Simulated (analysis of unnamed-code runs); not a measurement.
# Gap states of C_Se in a monolayer of Bi₂Se₃

C on a Se site (C_Se) in a single layer of Bi₂Se₃, cut from the R3̄m crystal, in a cell of 45 atoms before the defect (LDA). Dots mark filled levels, one electron each. Some lines hold two levels or more.

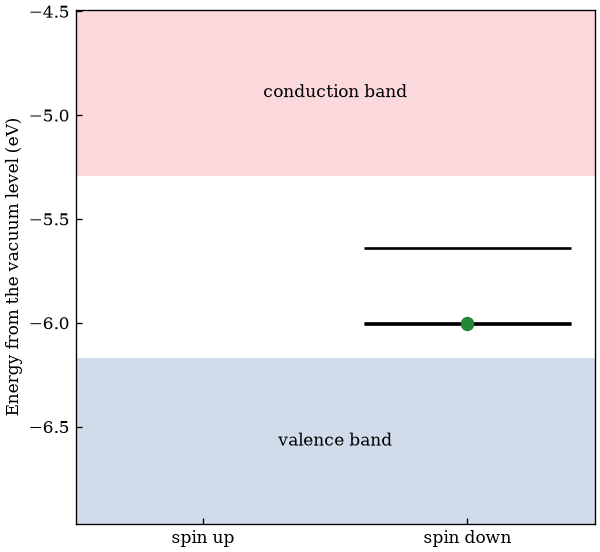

The host's gap runs from 6.17 to 5.29 eV below the vacuum, so it is 0.88 eV wide. Gaps by LDA fall short of measured ones as a rule, and spin–orbit coupling, left out here, shifts the band edges too. More than 0.15 eV from its edges the defect has two filled levels, 0.16 eV (spin down) and 0.17 eV (spin down) above the valence edge, and one empty one, 0.53 eV (spin down) above the valence edge. With a total moment of 2 μB the two spins have different levels. The neutral defect costs 5.35 eV under Bi-rich and 5.87 eV under Se-rich conditions, with C taken from the pure element. A state with 0 μB lies only 0.10 eV higher, so which of them is lowest can hang on the functional. The layer was cut from the bulk crystal; whether it can stand alone isn't tested. These are one-particle levels of the neutral defect at the zone centre; they show where charge could go, not at which Fermi level the charge changes.

Values given without a source come from calculations.

Wall times in the study that this comes from, which may hold more runs than are used here (cutoff 420 eV), all on 1 × NVIDIA GB200 (shared by up to 2 runs) with 32 threads of Arm Neoverse V2, shared host:

| run | level | formula | atoms | k-mesh | wall time |
| --- | --- | --- | --- | --- | --- |
| cell relaxation | LDA | Bi2Se3 | 5 | 9×9×1 | 3.1 s |
| SCF | LDA | Bi2Se3 | 45 | 2×2×1 | 1.7 s |
| relaxation of atoms | LDA | Bi2Se3 | 45 | 2×2×1 | 7.7 s |
| SCF and bands | LDA | Bi2Se3 | 5 | 6×6×1 | 3.2 s |
| relaxation of atoms | LDA | Bi18CSe26 | 45 | 2×2×1 | 11 s |
| relaxation of atoms | LDA, spin-polarised | Bi18CSe26 | 45 | 2×2×1 | 38 s |
| SCF and DOS | LDA | Bi18CSe26 | 45 | 2×2×1 | 9.7 s |
| SCF | LDA, spin-polarised | Bi18CSe26 | 45 | 2×2×1 | 37 s |
